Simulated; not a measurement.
# C4H3F9GeO: single points with varied inputs

Aim: run C4H3F9GeO under a spread of inputs, and see what each costs and gives.

Program: an electronic-structure code, Gaussian basis. Level of theory: the settings change from run to run. These are calculated values, not measurements.

## Step 1: The geometry

The structure was relaxed beforehand with PBE0-D4 in a triple-zeta def2 set.

SMILES `C[O][Ge]([C](F)(F)F)([C](F)(F)F)[C](F)(F)F`, 18 atoms, charge 0, spin multiplicity 1.

Atoms are counted from 1 here; the program's logs count them from 0.

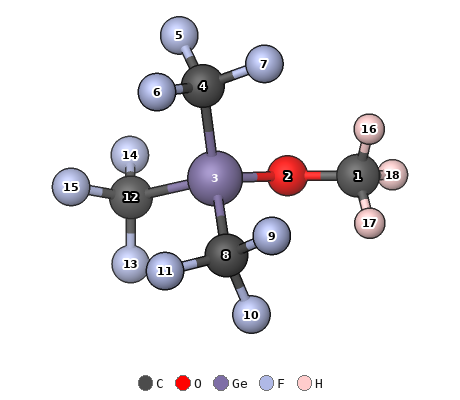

The geometry (carbon dark grey, oxygen red, germanium purple, fluorine light blue, hydrogen pink); atoms are numbered from 1 in the order of the file.

## Step 2: wB97M-V/6-31G*

Set apart from the defaults: atoms shaken by 0.08 Å, high accuracy.

in.yaml reads:

```yaml
crystal:
  periodic: [false, false, false]
  atoms:
    - {symbol: C, position_ang: [-0.412598, -1.114889, 1.991632]}
    - {symbol: O, position_ang: [0.606099, -0.509566, 1.488701]}
    - {symbol: Ge, position_ang: [0.122941, 0.205288, -0.173731]}
    - {symbol: C, position_ang: [-0.994823, 1.712437, -0.174184]}
    - {symbol: F, position_ang: [-0.728661, 2.715146, 0.345617]}
    - {symbol: F, position_ang: [-1.572149, 2.005794, -1.283145]}
    - {symbol: F, position_ang: [-2.168105, 1.294969, 0.514679]}
    - {symbol: C, position_ang: [-0.374019, -1.409574, -1.258139]}
    - {symbol: F, position_ang: [-1.668858, -1.401026, -1.085048]}
    - {symbol: F, position_ang: [0.221687, -2.484178, -1.151056]}
    - {symbol: F, position_ang: [-0.317838, -0.892434, -2.671349]}
    - {symbol: C, position_ang: [2.033180, 0.804948, -0.908564]}
    - {symbol: F, position_ang: [2.889154, -0.224342, -1.133865]}
    - {symbol: F, position_ang: [2.604514, 1.830459, 0.199838]}
    - {symbol: F, position_ang: [1.792127, 1.667086, -1.875853]}
    - {symbol: H, position_ang: [-1.196027, -0.628667, 2.397597]}
    - {symbol: H, position_ang: [-0.737368, -2.148027, 1.624747]}
    - {symbol: H, position_ang: [-0.056308, -1.525101, 3.183500]}
basis:
  gaussian: {orbitals: "6-31G*"}
hamiltonian: {xc: {name: wB97M-V}}
accuracy: high
```

Command:

```
$ dft run in.yaml --threads 11 --pin off --events-out ev --progress --plain --max-ram 174080MiB --backend cpu
```

The log of the run:

```text
Functional definition: wB97M-V
  name "wB97M-V"
  cite "Mardirossian & Head-Gordon, J. Chem. Phys. 144, 214110 (2016) doi:10.1063/1.4952647"
  cite "Becke, J. Chem. Phys. 107, 8554 (1997) doi:10.1063/1.475007"
  cite "Vydrov & Van Voorhis, J. Chem. Phys. 133, 244103 (2010) doi:10.1063/1.3521275"
  # Of w^i u^j: cxij and so on, Table III.
  parameter omega = 0.3/bohr
  parameter cx = 0.15
  parameter cx01 = 1.007
  parameter cx10 = 0.259
  parameter css00 = 0.443
  parameter css04 = -1.437
  parameter css10 = -4.535
  parameter css20 = -3.390
  parameter css43 = 4.278
  parameter cos00 = 1.000
  parameter cos10 = 1.358
  parameter cos20 = 2.924
  parameter cos21 = -8.812
  parameter cos60 = -1.390
  parameter cos61 = 9.142
  parameter b = 6.0
  parameter c = 0.01
  gx(w, u) = 1 - cx + cx01*u + cx10*w
  gss(w, u) = css00 + css04*u^4 + css10*w + css20*w^2 + css43*w^4*u^3
  gos(w, u) = cos00 + cos10*w + (cos20 + cos21*u)*w^2 + (cos60 + cos61*u)*w^6
  exchange = spin_sum(e_x_unif_sr(omega)*gx(b97_w, b97_u_x)) + cx*exact_x_sr(omega) + exact_x_lr(omega)
  correlation = spin_sum(e_c_pw_mod_same_spin*gss(b97_w, b97_u_same))
      + integral(e_c_pw_mod_opposite_spin*gos(b97_w_opposite, b97_u_opposite)) + vv10(b, c)
5567 factors; integrals over basis functions are off by at most 1.3e-7 eV
694 factors; integrals over basis functions are off by at most 2.2e-9 eV
mean field evaluation 1: about -87177.9985 eV, gradient 8.2e1 eV
mean field evaluation 2: about -87172.5118 eV, gradient 1.1e2 eV
mean field evaluation 4: about -87190.0616 eV, gradient 4.8e0 eV
mean field evaluation 8: about -87190.2356 eV, gradient 3.5e-1 eV
mean field evaluation 16: about -87190.2360 eV, gradient 6.5e-4 eV
mean field -87190.23595922 eV, -3204.1820718369 hartree, gradient 1.7e-8 eV, S^2 0.000000; 0 other end points of the search recorded, 0 dependent functions left out
reference -87190.23596472 eV, -3204.1820720387 hartree; 74, 74 occupied and 177, 177 virtual orbitals, 5567 factors
Total energy: -87190.23596472 eV, -3204.1820720387 hartree
```

It took 63 s on 11 threads, shared host; peak memory 3.8 GiB.

## Step 3: B2PLYP/def2-mTZVPP

Set apart from the defaults: atoms shaken by 0.08 Å.

in.yaml reads:

```yaml
crystal:
  periodic: [false, false, false]
  atoms:
    - {symbol: C, position_ang: [-0.321476, -1.147491, 2.087597]}
    - {symbol: O, position_ang: [0.703886, -0.433083, 1.530826]}
    - {symbol: Ge, position_ang: [0.297219, 0.226494, 0.065475]}
    - {symbol: C, position_ang: [-1.169583, 1.643959, -0.082893]}
    - {symbol: F, position_ang: [-0.659448, 2.776634, 0.374444]}
    - {symbol: F, position_ang: [-1.590018, 1.994242, -1.529555]}
    - {symbol: F, position_ang: [-2.146686, 1.241175, 0.580899]}
    - {symbol: C, position_ang: [-0.433469, -1.152934, -1.399431]}
    - {symbol: F, position_ang: [-1.740636, -1.536100, -1.153010]}
    - {symbol: F, position_ang: [0.284866, -2.421035, -1.235312]}
    - {symbol: F, position_ang: [-0.379117, -1.037123, -2.631529]}
    - {symbol: C, position_ang: [2.055521, 0.963242, -0.886585]}
    - {symbol: F, position_ang: [2.828305, -0.095501, -1.077590]}
    - {symbol: F, position_ang: [2.800228, 1.801522, 0.164584]}
    - {symbol: F, position_ang: [1.740668, 1.680382, -1.803082]}
    - {symbol: H, position_ang: [-1.346476, -0.614851, 2.483210]}
    - {symbol: H, position_ang: [-0.630731, -2.057513, 1.551883]}
    - {symbol: H, position_ang: [0.052339, -1.491405, 3.131867]}
basis:
  gaussian: {orbitals: def2-mTZVPP}
hamiltonian: {xc: {name: B2PLYP}}
output: {forces: true}
```

Command:

```
$ dft run in.yaml --threads 11 --pin off --events-out ev --progress --plain --max-ram 174080MiB --backend cuda --devices 0, --max-vram 75GiB
```

The log of the run:

```text
Functional definition: B2PLYP
  name "B2PLYP"
  cite "Grimme, J. Chem. Phys. 124, 034108 (2006) doi:10.1063/1.2148954"
  cite "Becke, Phys. Rev. A 38, 3098 (1988) doi:10.1103/PhysRevA.38.3098"
  cite "Lee, Yang & Parr, Phys. Rev. B 37, 785 (1988) doi:10.1103/PhysRevB.37.785"
  parameter a = 0.53
  parameter c = 0.27
  exchange = (1 - a)*b88_x + a*exact_x
  correlation = (1 - c)*lyp_c + c*(mp2_os + mp2_ss)
3278 factors; integrals over basis functions are off by at most 1.1e-3 eV
mean field evaluation 1: about -87155.0700 eV, gradient 8.4e1 eV
mean field evaluation 2: about -87155.1258 eV, gradient 8.4e1 eV
mean field evaluation 4: about -87165.8809 eV, gradient 8.5e0 eV
mean field evaluation 8: about -87166.0177 eV, gradient 6.5e-1 eV
mean field evaluation 16: about -87166.0188 eV, gradient 3.4e-4 eV
mean field -87166.01883765 eV, -3203.2921090339 hartree, gradient 6.4e-6 eV, S^2 0.000000; 0 other end points of the search recorded, 0 dependent functions left out
23 core orbitals not correlated: weight in the atoms' cores, before any rotation towards them, 1.000 or more for the frozen orbitals, at most 0.000 for the correlated occupied ones
reference -87166.01901754 eV, -3203.2921156447 hartree; 51, 51 occupied and 293, 293 virtual orbitals, 3278 factors
second order -95.48171039 eV of doubles, -0.00000000 eV of singles
the calculation of the forces begins
Total energy: -87191.79907934 eV, -3204.2395154417 hartree
Atom 0 at    -0.321476    -1.147491     2.087597 Å, force    -3.127972    -2.044028     5.590147 eV/Å
Atom 1 at     0.703886    -0.433083     1.530826 Å, force     0.847053    -0.070277     1.723304 eV/Å
Atom 2 at     0.297219     0.226494     0.065475 Å, force     0.549696     1.908248    -6.593776 eV/Å
Atom 3 at    -1.169583     1.643959    -0.082893 Å, force     3.459408     0.613509    -4.227126 eV/Å
Atom 4 at    -0.659448     2.776634     0.374444 Å, force    -0.364356     0.931866     0.388647 eV/Å
Atom 5 at    -1.590018     1.994242    -1.529555 Å, force     0.773849    -1.184352     3.313913 eV/Å
Atom 6 at    -2.146686     1.241175     0.580899 Å, force    -3.882607    -0.352482     1.662443 eV/Å
Atom 7 at    -0.433469    -1.152934    -1.399431 Å, force    -0.153209    -4.061919     4.223041 eV/Å
Atom 8 at    -1.740636    -1.536100    -1.153010 Å, force     0.199591     0.689032     0.803322 eV/Å
Atom 9 at     0.284866    -2.421035    -1.235312 Å, force    -0.269911     1.407137     0.962263 eV/Å
Atom 10 at    -0.379117    -1.037123    -2.631529 Å, force     0.646803     2.364465    -4.649816 eV/Å
Atom 11 at     2.055521     0.963242    -0.886585 Å, force    -0.345895    -2.755414     9.652564 eV/Å
Atom 12 at     2.828305    -0.095501    -1.077590 Å, force     0.779455     0.316386    -1.298435 eV/Å
Atom 13 at     2.800228     1.801522     0.164584 Å, force    -1.264069    -1.435246    -2.270003 eV/Å
Atom 14 at     1.740668     1.680382    -1.803082 Å, force    -0.171054     3.470674    -5.641592 eV/Å
Atom 15 at    -1.346476    -0.614851     2.483210 Å, force     2.438032    -0.433457    -1.665430 eV/Å
Atom 16 at    -0.630731    -2.057513     1.551883 Å, force     0.280034     0.406729    -0.190598 eV/Å
Atom 17 at     0.052339    -1.491405     3.131867 Å, force    -0.394849     0.229130    -1.782867 eV/Å
Dipole moment:    -0.217824    -0.025874     0.477520 e Å
```

It took 14 s on 1 × H100 with 11 threads, shared host; peak host memory 3.1 GiB.

Largest force 10.044 eV/Å, dipole 2.52 D.

## Step 4: RPBE/def2-TZVP

This run has D4 dispersion.

in.yaml reads:

```yaml
crystal:
  periodic: [false, false, false]
  atoms:
    - {symbol: C, position_ang: [-0.401011, -1.227737, 2.147465]}
    - {symbol: O, position_ang: [0.550454, -0.432777, 1.454797]}
    - {symbol: Ge, position_ang: [0.240531, 0.194077, -0.147714]}
    - {symbol: C, position_ang: [-1.129200, 1.672144, -0.103849]}
    - {symbol: F, position_ang: [-0.628238, 2.787660, 0.434837]}
    - {symbol: F, position_ang: [-1.562803, 1.971455, -1.332994]}
    - {symbol: F, position_ang: [-2.194940, 1.313741, 0.626331]}
    - {symbol: C, position_ang: [-0.438462, -1.253961, -1.375750]}
    - {symbol: F, position_ang: [-1.729295, -1.523166, -1.133102]}
    - {symbol: F, position_ang: [0.247249, -2.389425, -1.206478]}
    - {symbol: F, position_ang: [-0.332884, -0.899824, -2.659797]}
    - {symbol: C, position_ang: [2.000073, 0.902671, -0.800566]}
    - {symbol: F, position_ang: [2.840213, -0.092263, -1.101518]}
    - {symbol: F, position_ang: [2.588686, 1.673384, 0.114656]}
    - {symbol: F, position_ang: [1.827536, 1.638179, -1.906405]}
    - {symbol: H, position_ang: [-1.327939, -0.678615, 2.336164]}
    - {symbol: H, position_ang: [-0.634256, -2.147074, 1.601420]}
    - {symbol: H, position_ang: [0.046788, -1.497165, 3.104403]}
basis:
  gaussian: {orbitals: def2-TZVP}
hamiltonian: {xc: {name: RPBE}, dispersion: d4}
output: {forces: true}
```

Launched as before.

The log of the run:

```text
Functional definition: RPBE
  name "RPBE"
  cite "Hammer, Hansen & Nørskov, Phys. Rev. B 59, 7413 (1999) doi:10.1103/PhysRevB.59.7413"
  cite "Perdew, Burke & Ernzerhof, Phys. Rev. Lett. 77, 3865 (1996) doi:10.1103/PhysRevLett.77.3865"
  parameter kappa = 0.804
  parameter beta = 0.06672455060314922
  exchange = rpbe_x(kappa = kappa, mu = beta*pi^2/3)
  correlation = pbe_c(beta = beta)
2765 factors; their error is unknown
mean field evaluation 1: about -87209.0289 eV, gradient 9.1e1 eV
mean field evaluation 2: about -87154.3157 eV, gradient 2.0e2 eV
mean field evaluation 4: about -87221.2791 eV, gradient 1.3e1 eV
mean field evaluation 8: about -87221.5539 eV, gradient 1.9e-1 eV
mean field evaluation 16: about -87221.4934 eV, gradient 1.7e-3 eV
mean field -87221.49340669 eV, -3205.3307618444 hartree, gradient 5.2e-5 eV, S^2 0.000000; 0 other end points of the search recorded, 0 dependent functions left out
the calculation of the forces begins
reference -87221.49344610 eV, -3205.3307632926 hartree; 74, 74 occupied and 426, 426 virtual orbitals, 2765 factors
Total energy: -87223.22945641 eV, -3205.3945604948 hartree
Atom 0 at    -0.401011    -1.227737     2.147465 Å, force    -0.264320    -0.199406     0.143535 eV/Å
Atom 1 at     0.550454    -0.432777     1.454797 Å, force     0.673738     0.086375     0.481258 eV/Å
Atom 2 at     0.240531     0.194077    -0.147714 Å, force    -0.119641     0.156088    -0.445463 eV/Å
Atom 3 at    -1.129200     1.672144    -0.103849 Å, force     0.513522    -0.556329    -0.016648 eV/Å
Atom 4 at    -0.628238     2.787660     0.434837 Å, force     0.543709     1.047384     0.528600 eV/Å
Atom 5 at    -1.562803     1.971455    -1.332994 Å, force    -0.373640     0.242341    -1.210647 eV/Å
Atom 6 at    -2.194940     1.313741     0.626331 Å, force    -0.990928    -0.396639     0.705297 eV/Å
Atom 7 at    -0.438462    -1.253961    -1.375750 Å, force     0.252584     0.548455     0.465566 eV/Å
Atom 8 at    -1.729295    -1.523166    -1.133102 Å, force    -1.235008    -0.209564     0.276836 eV/Å
Atom 9 at     0.247249    -2.389425    -1.206478 Å, force     0.701846    -1.062405     0.206677 eV/Å
Atom 10 at    -0.332884    -0.899824    -2.659797 Å, force     0.129670     0.403686    -1.220515 eV/Å
Atom 11 at     2.000073     0.902671    -0.800566 Å, force    -0.651991    -0.268944     0.265376 eV/Å
Atom 12 at     2.840213    -0.092263    -1.101518 Å, force     0.765053    -1.002345    -0.271764 eV/Å
Atom 13 at     2.588686     1.673384     0.114656 Å, force     0.523514     0.737869     0.930564 eV/Å
Atom 14 at     1.827536     1.638179    -1.906405 Å, force    -0.240053     0.683783    -1.047662 eV/Å
Atom 15 at    -1.327939    -0.678615     2.336164 Å, force    -0.255429     0.114021     0.062945 eV/Å
Atom 16 at    -0.634256    -2.147074     1.601420 Å, force    -0.084340    -0.244950    -0.119040 eV/Å
Atom 17 at     0.046788    -1.497165     3.104403 Å, force     0.111714    -0.079418     0.265084 eV/Å
Dipole moment:    -0.146678    -0.208536     0.281419 e Å
```

Run time: 8 s. Hardware: 1 × H100 with 11 threads, shared host; peak host memory 1.2 GiB.

Largest force 1.298 eV/Å, dipole 1.82 D.

## Step 5: BHLYP/aug-cc-pVDZ

Options: unrestricted orbitals, atoms shaken by 0.03 Å, a point charge of 2.00 e beside it, D4 dispersion, the search for lower states set to off.

in.yaml reads:

```yaml
crystal:
  periodic: [false, false, false]
  atoms:
    - {symbol: C, position_ang: [-0.437929, -1.188323, 2.133181]}
    - {symbol: O, position_ang: [0.571216, -0.411443, 1.480920]}
    - {symbol: Ge, position_ang: [0.287603, 0.213714, -0.122557]}
    - {symbol: C, position_ang: [-1.139867, 1.665101, -0.040988]}
    - {symbol: F, position_ang: [-0.609397, 2.821094, 0.417721]}
    - {symbol: F, position_ang: [-1.593094, 1.994095, -1.368170]}
    - {symbol: F, position_ang: [-2.185020, 1.272864, 0.605044]}
    - {symbol: C, position_ang: [-0.473256, -1.332492, -1.361560]}
    - {symbol: F, position_ang: [-1.708159, -1.533720, -1.111894]}
    - {symbol: F, position_ang: [0.235697, -2.375027, -1.192363]}
    - {symbol: F, position_ang: [-0.361176, -0.923291, -2.672547]}
    - {symbol: C, position_ang: [2.002182, 0.923075, -0.788271]}
    - {symbol: F, position_ang: [2.855175, -0.066678, -1.062360]}
    - {symbol: F, position_ang: [2.588507, 1.684180, 0.115273]}
    - {symbol: F, position_ang: [1.794308, 1.632565, -1.908342]}
    - {symbol: H, position_ang: [-1.345666, -0.703201, 2.314704]}
    - {symbol: H, position_ang: [-0.634093, -2.150730, 1.595931]}
    - {symbol: H, position_ang: [0.087796, -1.550423, 3.071726]}
basis:
  gaussian: {orbitals: aug-cc-pVDZ, point_charges: [{charge: 2.00, position_ang: [5.427, -0.897, 0.314]}]}
magnetization: {spin_polarized: true, initial_magnetization: 0}
hamiltonian: {xc: {name: BHLYP}, dispersion: d4}
scf: {lower_state_search: off}
output: {forces: true}
```

Same command.

The log of the run:

```text
Functional definition: BHLYP
  name "BHLYP"
  cite "Becke, J. Chem. Phys. 98, 1372 (1993) doi:10.1063/1.464304"
  cite "Becke, Phys. Rev. A 38, 3098 (1988) doi:10.1103/PhysRevA.38.3098"
  cite "Lee, Yang & Parr, Phys. Rev. B 37, 785 (1988) doi:10.1103/PhysRevB.37.785"
  parameter a = 0.5
  exchange = (1 - a)*b88_x + a*exact_x
  correlation = lyp_c
these checks for a lower state are left out or cut short: stability, starts, cluster_reference, orbital_swaps, neighbouring_geometries, increment
3718 factors; integrals over basis functions are off by at most 6.3e-4 eV
mean field evaluation 1: about -87193.9818 eV, gradient 5.5e1 eV
mean field evaluation 2: about -87157.1939 eV, gradient 9.2e1 eV
mean field evaluation 4: about -87203.5125 eV, gradient 1.1e1 eV
mean field evaluation 8: about -87204.2001 eV, gradient 1.3e0 eV
mean field evaluation 16: about -87204.2081 eV, gradient 1.8e-2 eV
mean field evaluation 32: about -87204.2087 eV, gradient 2.6e-6 eV
mean field -87204.20868415 eV, -3204.6955600067 hartree, gradient 2.6e-6 eV, S^2 0.000000; 0 other end points of the search recorded, 0 dependent functions left out
the calculation of the forces begins
reference -87204.20900145 eV, -3204.6955716675 hartree; 74, 74 occupied and 311, 311 virtual orbitals, 3718 factors
Total energy: -87204.85784403 eV, -3204.7194161925 hartree
Atom 0 at    -0.437929    -1.188323     2.133181 Å, force     2.644176    -3.121615     0.826184 eV/Å
Atom 1 at     0.571216    -0.411443     1.480920 Å, force     0.324671     0.090027    -0.049255 eV/Å
Atom 2 at     0.287603     0.213714    -0.122557 Å, force    -2.797533    -0.627239    -0.996147 eV/Å
Atom 3 at    -1.139867     1.665101    -0.040988 Å, force     0.847965     1.527015    -3.667361 eV/Å
Atom 4 at    -0.609397     2.821094     0.417721 Å, force    -0.715448    -0.966807     0.248328 eV/Å
Atom 5 at    -1.593094     1.994095    -1.368170 Å, force     1.102946    -0.956030     2.533364 eV/Å
Atom 6 at    -2.185020     1.272864     0.605044 Å, force    -0.528698     0.100864     0.917008 eV/Å
Atom 7 at    -0.473256    -1.332492    -1.361560 Å, force     1.302027     4.786686    -1.020076 eV/Å
Atom 8 at    -1.708159    -1.533720    -1.111894 Å, force    -1.878157    -0.673490     0.421323 eV/Å
Atom 9 at     0.235697    -2.375027    -1.192363 Å, force     1.328528    -2.740560     0.188418 eV/Å
Atom 10 at    -0.361176    -0.923291    -2.672547 Å, force     0.026901    -0.525106     1.103095 eV/Å
Atom 11 at     2.002182     0.923075    -0.788271 Å, force    -2.339018     1.606149    -0.678728 eV/Å
Atom 12 at     2.855175    -0.066678    -1.062360 Å, force     2.324416    -1.586448    -0.179076 eV/Å
Atom 13 at     2.588507     1.684180     0.115273 Å, force     0.879828     0.439291     0.343677 eV/Å
Atom 14 at     1.794308     1.632565    -1.908342 Å, force     0.719190    -0.598784     0.855710 eV/Å
Atom 15 at    -1.345666    -0.703201     2.314704 Å, force    -1.220910     1.144445     0.357356 eV/Å
Atom 16 at    -0.634093    -2.150730     1.595931 Å, force     0.028383     0.920455     0.015893 eV/Å
Atom 17 at     0.087796    -1.550423     3.071726 Å, force    -1.142425     0.771180    -0.809744 eV/Å
Dipole moment:    -1.167044    -0.214465     0.419955 e Å
Checks for a lower state left out: stability, starts, cluster_reference, orbital_swaps, neighbouring_geometries, increment
```

Wall time 16 s (1 × H100 with 11 threads, shared host); peak host memory 1.4 GiB.

Largest force 5.064 eV/Å, dipole 6.05 D, ⟨S²⟩ 0.000.

(Continued in part 2 of 2.)

Hardware for the timed runs behind this: 11 threads (processor not recorded), plus one NVIDIA H100 GPU for 3 of the runs. The program was a development build.
